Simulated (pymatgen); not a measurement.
# KCoAu₃C₆N₆ seen with X-rays and with neutrons

KCoAu₃C₆N₆, trigonal, space group P312 (No. 149); a = 6.828 Å and c = 7.808 Å. Both patterns were computed from this one structure by kinematic theory, for Mo Kα₁ radiation (0.7093 Å) and neutrons of 2.0775 Å (nuclear scattering alone). The axis d doesn’t depend on the wavelength, so lines of the same planes stand at the same place.

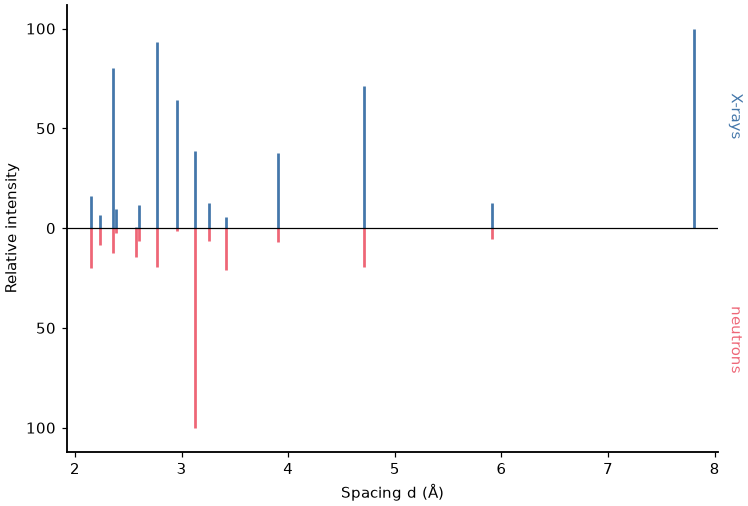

In the range that both cover, (001) (d = 7.808 Å) is the strongest line with X-rays and (21̄1) (d = 3.128 Å) with neutrons. (21̄1) goes from 39 % with X-rays to 100 % with neutrons. (201) goes from 93 % with X-rays to 20 % with neutrons. X-rays scatter from electrons, so Au with 79 of them outweighs C with 6, and the atoms' scattering falls off towards small d. Neutrons scatter from nuclei, without such a fall-off, and with scattering lengths that have nothing to do with the number of electrons: 7.6 fm for Au, 2.5 fm for Co, 3.7 fm for K, 9.4 fm for N and 6.6 fm for C. The X-ray pattern was computed with the atoms at rest, the neutron pattern with B factors of 0.7 to 1.1 Å². Both patterns are scaled to their strongest line in the range shown; lines under about 0.5 % are missing.

Run times and hardware (pymatgen, KCoAu3C6N6), all on 1 thread of AMD EPYC 9R45 (Zen 5), shared host:

| run | wall time |
| --- | --- |
| X-ray powder pattern | 1.2 s |
| neutron powder pattern | 1.2 s |
